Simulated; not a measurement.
**Geometry relaxation of Al16O25 (part 4 of 4)**

Al16O25 (defect cell, 41 atoms in the cell); DFT PBE-D3(BJ), scalar-relativistic, plane waves, PAW, PAW set soft_1, spin-polarised; cutoff 420 eV, 2×2×2 k-mesh, Gaussian smearing of 0.05 eV, collinear spins. The structure derives from an entry of the Crystallography Open Database. It belongs to a series of runs on one base structure; here: end point B relaxed.

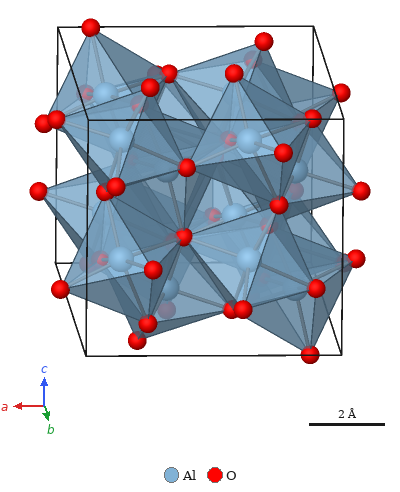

Figure 1. The geometry at step 11 of the log (polyhedral view of the cell of the calculation, seen at an oblique angle; polyhedra are completed across the faces of the cell).

Trajectory as extended XYZ, continued:
```
41
Lattice="-4.7540 -2.7447 4.3273 4.7540 -2.7447 4.3273 0.0000 5.4894 4.3273" Properties=species:S:1:pos:R:3:forces:R:3 step=8 energy=-22848.71054
Al    0.0379   -0.0376    4.5321    0.0423  -0.0473  -0.1730
Al   -0.0181   -0.0278    1.8758    0.0858   0.1123  -0.2393
Al   -0.0072    0.0112    8.4053    0.0692   0.1150  -0.1749
Al    0.0030    0.0363   11.0272   -0.1094   0.0920  -0.0587
O     0.9339    1.4074    7.6003    0.3319  -0.0581   0.3157
O    -1.7146    0.0576    7.6418   -0.0711   0.0356  -0.0187
O     0.7556   -1.4487    7.5406   -0.0344  -0.1401   0.0093
O    -0.9292   -1.3698    5.3616   -0.0413  -0.0363  -0.0827
O     1.6912   -0.1081    5.3443    0.0287  -0.0489  -0.0658
O    -0.4596    1.1642    5.9385    0.0598   0.0039  -0.4633
Al    0.0063   -2.7338    8.8686    0.0333   0.0309  -0.0436
Al    0.0083   -2.7314    6.2168   -0.0644   0.0860   0.0157
Al   -0.0031    2.7956    3.9693   -0.1201  -0.1446  -0.2468
Al    0.0231    2.7985    6.7818    0.1531  -0.4689  -0.0076
O    -3.8340    1.4026    7.5264    0.0001   0.0583   0.0464
O     3.1132    0.2149    7.4119   -0.0471  -0.4435   0.0895
O     0.7256    1.2442    3.2334   -0.3249   0.0212   0.0260
O     3.8571   -1.3773    5.3715   -0.0626  -0.0856  -0.0248
O    -3.1309   -0.1381    5.4206    0.1253   0.1386  -0.1448
O    -0.7011   -1.2355    9.6924   -0.0909  -0.0705   0.0937
Al   -2.3828    1.3676    8.8725    0.0595  -0.0853   0.1279
Al   -2.4133    1.3763    6.2302   -0.3227  -0.0168   0.1485
Al    2.4051   -1.3573    4.0522    0.0891   0.0659   0.0632
Al    2.3919   -1.3727    6.6771   -0.0661   0.1879  -0.1136
O    -1.4386   -2.7274    7.5412    0.0012  -0.0438  -0.0391
O     0.7507   -1.2444    3.2207   -0.0532   0.1648  -0.0488
O     3.1167    2.6745    7.5366    0.0098  -0.1379  -0.0099
O     1.4152    2.7473    5.3828   -0.0016   0.0261  -0.0400
O    -0.7404    1.2849    9.7147   -0.0462  -0.0088   0.0600
O    -3.1163   -2.6513    5.3844   -0.0296   0.0599  -0.0074
Al    2.3849    1.3925    8.8714   -0.2930  -0.1172  -0.2928
Al    2.3866    1.4112    6.1743   -0.1355  -0.2504   0.1718
Al   -2.3861   -1.3802    4.0466   -0.0988  -0.0926   0.0788
Al   -2.3905   -1.3829    6.7214    0.0661   0.0554  -0.0910
O    -1.5089   -0.1504    3.0295    0.3175   0.4176   0.3263
O     0.7198   -3.9823    7.5542    0.0256  -0.0440  -0.0316
O    -1.6559    2.6201    7.5522   -0.0260   0.0695  -0.0926
O     1.4396    0.0518    9.7372   -0.0134  -0.0839   0.0454
O    -0.7146    3.9136    5.3435   -0.0405   0.4184   0.2076
O     1.6323   -2.6058    5.3454    0.0631  -0.0217   0.0772
O    -1.2519    1.5125    4.6989    0.5315   0.2869   0.6080
41
Lattice="-4.7540 -2.7447 4.3273 4.7540 -2.7447 4.3273 0.0000 5.4894 4.3273" Properties=species:S:1:pos:R:3:forces:R:3 step=9 energy=-22848.84235
Al    0.0491   -0.0419    4.5142   -0.1855   0.0299  -0.1174
Al   -0.0171   -0.0130    1.8620   -0.0132  -0.1063  -0.1341
Al   -0.0095    0.0092    8.4032   -0.0544  -0.0751  -0.0434
Al   -0.0119    0.0380   11.0240   -0.0646   0.0712  -0.0491
O     0.9611    1.3901    7.6284   -0.0902   0.1429  -0.0078
O    -1.7241    0.0627    7.6398   -0.0250  -0.0119  -0.0646
O     0.7463   -1.4574    7.5341   -0.0396   0.0521   0.0272
O    -0.9318   -1.3725    5.3475    0.0314   0.0192  -0.0089
O     1.6966   -0.1230    5.3307   -0.0454   0.0570   0.0025
O    -0.4219    1.1536    5.9486    0.5281  -0.3425   0.1898
Al    0.0053   -2.7343    8.8582    0.0336   0.0418  -0.0102
Al    0.0001   -2.7285    6.2115    0.0245   0.0322   0.0224
Al   -0.0089    2.8071    3.9596   -0.1763  -0.1171  -0.0056
Al    0.0440    2.7787    6.7885    0.0409  -0.1423  -0.0429
O    -3.8435    1.4127    7.5267    0.0536  -0.0768   0.1126
O     3.0933    0.1833    7.4126    0.2964  -0.3499   0.3812
O     0.7052    1.2532    3.2176    0.0217   0.0844   0.0489
O     3.8551   -1.3792    5.3589   -0.0521   0.0371  -0.0889
O    -3.1214   -0.1208    5.4026    0.0634   0.0196  -0.0332
O    -0.7143   -1.2498    9.6974    0.0021   0.0189  -0.0376
Al   -2.3859    1.3651    8.8804   -0.0280  -0.0814   0.1077
Al   -2.4240    1.3835    6.2413   -0.2734   0.0430   0.0707
Al    2.4103   -1.3607    4.0483    0.1061  -0.0904  -0.0267
Al    2.3859   -1.3719    6.6717   -0.0323  -0.1199  -0.0736
O    -1.4413   -2.7296    7.5299   -0.0961   0.0367  -0.0562
O     0.7592   -1.2389    3.2084   -0.0066  -0.0285  -0.0030
O     3.1123    2.6543    7.5361   -0.0009   0.0225   0.0036
O     1.4157    2.7344    5.3840   -0.0160   0.0832  -0.0316
O    -0.7509    1.2821    9.7194   -0.0076  -0.0208  -0.0368
O    -3.1214   -2.6408    5.3718    0.0747   0.0507   0.0348
Al    2.3706    1.3813    8.8665    0.0800  -0.0389   0.1216
Al    2.3780    1.3788    6.1842   -0.0300   0.1195  -0.0445
Al   -2.3797   -1.3758    4.0410   -0.1082   0.0065  -0.0918
Al   -2.3966   -1.3751    6.7076    0.0683  -0.0161   0.0316
O    -1.4793   -0.1107    3.0593   -0.0015   0.2090   0.4578
O     0.7189   -3.9816    7.5446    0.1105  -0.0290   0.0496
O    -1.6541    2.6181    7.5483    0.0971   0.0718  -0.1375
O     1.4243    0.0458    9.7452    0.0067  -0.0865  -0.0714
O    -0.7186    3.9410    5.3561   -0.0364   0.2189  -0.0264
O     1.6318   -2.6121    5.3476    0.0634   0.0258   0.1396
O    -1.2059    1.5662    4.7894   -0.3189   0.2395  -0.5584
41
Lattice="-4.7540 -2.7447 4.3273 4.7540 -2.7447 4.3273 0.0000 5.4894 4.3273" Properties=species:S:1:pos:R:3:forces:R:3 step=10 energy=-22848.90856
Al    0.0398   -0.0439    4.5002    0.0991  -0.1287  -0.0247
Al   -0.0122   -0.0138    1.8555   -0.0064   0.0011   0.0464
Al   -0.0198    0.0071    8.3956    0.0212   0.0537  -0.0502
Al   -0.0221    0.0407   11.0205    0.0105  -0.0057  -0.0125
O     0.9662    1.3993    7.6370   -0.0199  -0.0302   0.0571
O    -1.7261    0.0711    7.6255   -0.0031   0.0178  -0.0299
O     0.7372   -1.4541    7.5346    0.0269  -0.0179  -0.0014
O    -0.9263   -1.3807    5.3440   -0.0661  -0.0412  -0.0223
O     1.7032   -0.1262    5.3273    0.0204  -0.0333   0.0396
O    -0.3649    1.1209    5.9240   -0.1092   0.0258  -0.1314
Al    0.0043   -2.7307    8.8556   -0.0068  -0.0094   0.0194
Al    0.0003   -2.7279    6.2129   -0.0469   0.0668  -0.0391
Al   -0.0185    2.8017    3.9667    0.0342  -0.0106  -0.0315
Al    0.0504    2.7602    6.7768   -0.0038   0.0877   0.0196
O    -3.8489    1.4109    7.5346   -0.0016   0.0300   0.0156
O     3.0988    0.1628    7.4325   -0.0367   0.0640  -0.0322
O     0.7105    1.2583    3.2229   -0.0341   0.0208  -0.0353
O     3.8553   -1.3786    5.3541    0.0514  -0.0487  -0.0105
O    -3.1219   -0.1201    5.3968    0.0023   0.0125  -0.0038
O    -0.7237   -1.2513    9.6953    0.0095   0.0326  -0.0054
Al   -2.3896    1.3613    8.8833   -0.0060   0.0035  -0.0259
Al   -2.4506    1.3875    6.2386   -0.0034  -0.0010   0.0081
Al    2.4157   -1.3671    4.0451   -0.0586   0.1032   0.0615
Al    2.3848   -1.3808    6.6723    0.0001   0.1034  -0.0074
O    -1.4465   -2.7300    7.5235    0.0398  -0.0379   0.0061
O     0.7603   -1.2478    3.2065   -0.0007  -0.0370  -0.0458
O     3.1102    2.6497    7.5350    0.0174   0.0067  -0.0080
O     1.4157    2.7428    5.3848    0.0358   0.0324  -0.0209
O    -0.7539    1.2832    9.7130   -0.0046  -0.0110   0.0094
O    -3.1124   -2.6357    5.3697   -0.0132  -0.0151  -0.0225
Al    2.3690    1.3791    8.8820    0.0419  -0.0757  -0.0081
Al    2.3770    1.3780    6.1877   -0.0576  -0.1123   0.0073
Al   -2.3833   -1.3818    4.0324    0.0897   0.0238   0.0568
Al   -2.3928   -1.3741    6.7030    0.0229   0.0150   0.0034
O    -1.4645   -0.0834    3.1104    0.0157  -0.0137   0.0186
O     0.7224   -3.9828    7.5429    0.0047  -0.0253  -0.0241
O    -1.6493    2.6193    7.5200   -0.0190  -0.0225  -0.0221
O     1.4047    0.0397    9.7400    0.0231   0.0335  -0.0399
O    -0.7219    3.9664    5.3593    0.0091   0.0812  -0.0066
O     1.6465   -2.6143    5.3727   -0.0076  -0.0898  -0.0063
O    -1.2221    1.6069    4.8125   -0.0704  -0.0483   0.2987
41
Lattice="-4.7540 -2.7447 4.3273 4.7540 -2.7447 4.3273 0.0000 5.4894 4.3273" Properties=species:S:1:pos:R:3:forces:R:3 step=11 energy=-22848.91541
Al    0.0540   -0.0642    4.5002   -0.0787   0.0623   0.0389
Al   -0.0098   -0.0111    1.8648   -0.0136  -0.0039  -0.1415
Al   -0.0212    0.0126    8.3865    0.0400  -0.0119   0.0749
Al   -0.0256    0.0438   11.0161   -0.0285   0.0347   0.0116
O     0.9630    1.3993    7.6341    0.0440   0.0148  -0.0132
O    -1.7262    0.0787    7.6143   -0.0060  -0.0282  -0.0245
O     0.7391   -1.4551    7.5324   -0.0047   0.0369  -0.0232
O    -0.9297   -1.3897    5.3400    0.0215   0.0472   0.0032
O     1.7089   -0.1398    5.3323   -0.0244   0.0463  -0.0122
O    -0.3516    1.1155    5.9008    0.0901  -0.0726  -0.0127
Al    0.0055   -2.7327    8.8555    0.0225   0.0053  -0.0318
Al   -0.0018   -2.7262    6.2083    0.1114  -0.1180   0.0611
Al   -0.0198    2.7991    3.9671   -0.0414   0.0184   0.0955
Al    0.0492    2.7649    6.7733   -0.0187  -0.1362  -0.0839
O    -3.8542    1.4142    7.5344    0.0053  -0.0511   0.0312
O     3.0967    0.1693    7.4363    0.0004  -0.0267  -0.0742
O     0.7052    1.2566    3.2259    0.0241  -0.0010   0.0558
O     3.8616   -1.3823    5.3560   -0.0455   0.0453   0.0381
O    -3.1264   -0.1207    5.3987    0.0466  -0.0319   0.0423
O    -0.7268   -1.2487    9.6913   -0.0461  -0.0453  -0.0277
Al   -2.3909    1.3630    8.8789   -0.0106   0.0336   0.0743
Al   -2.4649    1.3889    6.2451   -0.0670   0.0681  -0.0874
Al    2.4168   -1.3646    4.0523    0.1224  -0.1965  -0.0622
Al    2.3894   -1.3755    6.6762   -0.0056  -0.1411   0.0418
O    -1.4427   -2.7322    7.5256   -0.0653   0.0545  -0.0014
O     0.7654   -1.2525    3.2041    0.0035   0.0549   0.0487
O     3.1106    2.6531    7.5349   -0.0332  -0.0125  -0.0173
O     1.4189    2.7440    5.3800    0.0019  -0.0138  -0.0252
O    -0.7572    1.2837    9.7112   -0.0302   0.0305  -0.0369
O    -3.1133   -2.6364    5.3695    0.0262   0.0222   0.0478
Al    2.3744    1.3716    8.8762   -0.0288   0.0730   0.0547
Al    2.3697    1.3681    6.1839    0.0737   0.1906   0.0694
Al   -2.3743   -1.3783    4.0394   -0.1651  -0.0287  -0.0777
Al   -2.3920   -1.3727    6.7058   -0.0242  -0.0423  -0.0399
O    -1.4577   -0.0774    3.1218    0.0447   0.0132   0.0729
O     0.7266   -3.9847    7.5420    0.0116   0.0261   0.0079
O    -1.6515    2.6190    7.5149    0.0490  -0.0041  -0.0073
O     1.3981    0.0436    9.7355   -0.0161  -0.0155  -0.0204
O    -0.7182    3.9778    5.3602    0.0376  -0.0092   0.0260
O     1.6494   -2.6254    5.3736   -0.0073   0.0855   0.0247
O    -1.2457    1.6251    4.8481   -0.0156   0.0272  -0.1004
41
Lattice="-4.7540 -2.7447 4.3273 4.7540 -2.7447 4.3273 0.0000 5.4894 4.3273" Properties=species:S:1:pos:R:3:forces:R:3 step=12 energy=-22848.92085
Al    0.0533   -0.0655    4.5021    0.0478  -0.0448  -0.0254
Al   -0.0099   -0.0106    1.8593    0.0196  -0.0029   0.0529
Al   -0.0213    0.0145    8.3874   -0.0238  -0.0046  -0.0269
Al   -0.0272    0.0422   11.0152   -0.0137   0.0076  -0.0067
O     0.9675    1.4016    7.6345    0.0015   0.0042   0.0265
O    -1.7254    0.0789    7.6112   -0.0001   0.0120  -0.0110
O     0.7385   -1.4531    7.5339    0.0112  -0.0246   0.0047
O    -0.9288   -1.3910    5.3429   -0.0119  -0.0121  -0.0223
O     1.7108   -0.1354    5.3328    0.0212  -0.0248   0.0159
O    -0.3424    1.1099    5.8956   -0.0296   0.0242  -0.0217
Al    0.0026   -2.7304    8.8539   -0.0055   0.0050   0.0379
Al    0.0017   -2.7298    6.2139   -0.0383   0.0379  -0.0406
Al   -0.0217    2.7991    3.9743    0.0133  -0.0208  -0.0582
Al    0.0502    2.7578    6.7666    0.0121   0.0249   0.0576
O    -3.8549    1.4127    7.5352   -0.0195   0.0235   0.0018
O     3.0999    0.1676    7.4330    0.0009   0.0190   0.0380
O     0.7069    1.2566    3.2306   -0.0199   0.0102  -0.0145
O     3.8594   -1.3807    5.3576    0.0241  -0.0216  -0.0174
O    -3.1276   -0.1230    5.3989   -0.0187  -0.0003  -0.0266
O    -0.7292   -1.2484    9.6877    0.0163   0.0232   0.0279
Al   -2.3903    1.3658    8.8791   -0.0031  -0.0426  -0.0215
Al   -2.4714    1.3912    6.2371   -0.0145  -0.0386   0.0505
Al    2.4197   -1.3710    4.0504   -0.0214   0.0755   0.0323
Al    2.3902   -1.3804    6.6822   -0.0016   0.0601  -0.0446
O    -1.4464   -2.7310    7.5256    0.0336  -0.0333   0.0083
O     0.7662   -1.2541    3.2052   -0.0161  -0.0298  -0.0252
O     3.1098    2.6517    7.5319    0.0149  -0.0029   0.0251
O     1.4205    2.7463    5.3790   -0.0051   0.0168   0.0035
O    -0.7583    1.2861    9.7091    0.0230  -0.0042   0.0191
O    -3.1122   -2.6349    5.3708   -0.0122  -0.0099  -0.0316
Al    2.3710    1.3775    8.8822    0.0146  -0.0326  -0.0274
Al    2.3753    1.3769    6.1891   -0.0298  -0.0635  -0.0402
Al   -2.3812   -1.3835    4.0336    0.0494   0.0322   0.0464
Al   -2.3938   -1.3742    6.7034    0.0215   0.0235   0.0206
O    -1.4540   -0.0785    3.1290   -0.0306   0.0009  -0.0192
O     0.7243   -3.9839    7.5404   -0.0029  -0.0201  -0.0102
O    -1.6499    2.6159    7.5106   -0.0119   0.0266  -0.0157
O     1.3937    0.0445    9.7330    0.0226   0.0186   0.0123
O    -0.7182    3.9779    5.3609   -0.0163   0.0145   0.0015
O     1.6511   -2.6197    5.3785    0.0097  -0.0509  -0.0024
O    -1.2473    1.6259    4.8497   -0.0105   0.0248   0.0258
41
Lattice="-4.7540 -2.7447 4.3273 4.7540 -2.7447 4.3273 0.0000 5.4894 4.3273" Properties=species:S:1:pos:R:3:forces:R:3 step=13 energy=-22848.92261
Al    0.0576   -0.0704    4.5011   -0.0095   0.0041  -0.0084
Al   -0.0087   -0.0114    1.8615    0.0037  -0.0022   0.0005
Al   -0.0214    0.0140    8.3863   -0.0018   0.0003   0.0043
Al   -0.0287    0.0446   11.0155   -0.0049  -0.0027  -0.0009
O     0.9664    1.4009    7.6341    0.0014   0.0008   0.0023
O    -1.7251    0.0807    7.6088    0.0038  -0.0016   0.0002
O     0.7395   -1.4540    7.5338   -0.0022  -0.0010  -0.0025
O    -0.9289   -1.3927    5.3410    0.0056   0.0016   0.0023
O     1.7127   -0.1384    5.3336   -0.0013  -0.0021   0.0015
O    -0.3425    1.1094    5.8871   -0.0034  -0.0029   0.0011
Al    0.0034   -2.7306    8.8557   -0.0008   0.0016  -0.0020
Al    0.0017   -2.7292    6.2121    0.0012  -0.0032  -0.0009
Al   -0.0226    2.7980    3.9723   -0.0063  -0.0004   0.0054
Al    0.0493    2.7565    6.7684   -0.0044   0.0054  -0.0064
O    -3.8570    1.4137    7.5356   -0.0017  -0.0004   0.0016
O     3.0989    0.1699    7.4337   -0.0049  -0.0016  -0.0078
O     0.7062    1.2559    3.2307    0.0030   0.0017   0.0014
O     3.8617   -1.3815    5.3579   -0.0032  -0.0016   0.0007
O    -3.1283   -0.1234    5.3991    0.0042   0.0011   0.0005
O    -0.7289   -1.2475    9.6890   -0.0016   0.0012  -0.0044
Al   -2.3911    1.3646    8.8789   -0.0010   0.0020  -0.0018
Al   -2.4754    1.3914    6.2397    0.0032   0.0015   0.0004
Al    2.4214   -1.3703    4.0520    0.0023  -0.0014  -0.0036
Al    2.3913   -1.3790    6.6807    0.0033   0.0046   0.0055
O    -1.4447   -2.7316    7.5268    0.0015   0.0017  -0.0021
O     0.7671   -1.2561    3.2049    0.0000  -0.0021  -0.0018
O     3.1100    2.6518    7.5336    0.0010   0.0034   0.0015
O     1.4204    2.7461    5.3784    0.0029  -0.0004   0.0011
O    -0.7584    1.2863    9.7093   -0.0034  -0.0005  -0.0013
O    -3.1119   -2.6352    5.3702   -0.0016  -0.0023  -0.0006
Al    2.3724    1.3755    8.8805    0.0075  -0.0069   0.0012
Al    2.3734    1.3750    6.1869    0.0016   0.0023   0.0030
Al   -2.3796   -1.3811    4.0355   -0.0002  -0.0006   0.0033
Al   -2.3923   -1.3740    6.7041   -0.0023  -0.0030   0.0001
O    -1.4537   -0.0763    3.1305    0.0014  -0.0012   0.0029
O     0.7249   -3.9842    7.5407    0.0006   0.0026   0.0019
O    -1.6510    2.6174    7.5095   -0.0003  -0.0037   0.0014
O     1.3926    0.0461    9.7340   -0.0028   0.0016  -0.0020
O    -0.7179    3.9799    5.3617    0.0029   0.0006   0.0006
O     1.6523   -2.6225    5.3786   -0.0003   0.0010  -0.0002
O    -1.2538    1.6333    4.8534    0.0070   0.0028   0.0017
```

Summary:

```tsv
quantity	value
outcome	converged
electrons treated	198
free energy	−22848.9226 eV
Fermi energy	11.035 eV
net moment of the cell	0.00 μB
integrated absolute moment	0.00 μB
final volume	338.79 Å³
largest force (length of the vector) at the end	0.013 eV/Å
wall time	2.2 min (CPU time 8.2 min)
peak memory	1.6 GiB
```

The electronic state found may not be the lowest one. Notes on the run: a screening estimate came out negative during mixing; starting moments were lost or changed.

Hardware used: 4 threads of AMD EPYC 7B13 (Zen 3). The host was shared, and the program was a development build.
